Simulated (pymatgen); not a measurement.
# X-ray and neutron powder patterns of CuAgO₂

CuAgO₂ (space group Pmmm, No. 47); a = 2.816 Å, b = 3.354 Å and c = 5.404 Å (computed by DFT). Both patterns were computed from this one structure by kinematic theory, for Cu Kα radiation (1.5418 Å) and neutrons of 1.1545 Å (nuclear scattering alone). The axis Q = 4π sin θ/λ doesn’t depend on the wavelength, so lines of the same planes stand at the same place.

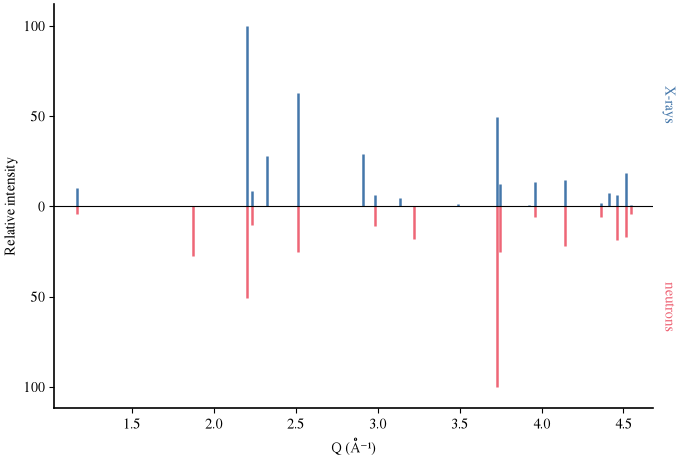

In the range that both cover, (011) (d = 2.850 Å) is the strongest line with X-rays and (112) (d = 1.686 Å) with neutrons. (112) goes from 50 % with X-rays to 100 % with neutrons. (011) goes from 100 % with X-rays to 51 % with neutrons. X-rays scatter from electrons, so Ag with 47 of them outweighs O with 8, and the atoms' scattering falls off towards high Q. Neutrons scatter from nuclei, without such a fall-off, and with scattering lengths that have nothing to do with the number of electrons: 5.9 fm for Ag, 7.7 fm for Cu and 5.8 fm for O. Both patterns are scaled to their strongest line in the range shown; lines under about 1 % are missing. The run says nothing on whether this crystal structure is the stable one.

Run times and hardware (pymatgen, CuAgO2), all on 1 thread of Intel Xeon 6975P-C (Granite Rapids), shared host:

| run | wall time |
| --- | --- |
| X-ray powder pattern | 2.2 s |
| neutron powder pattern | 3.1 s |
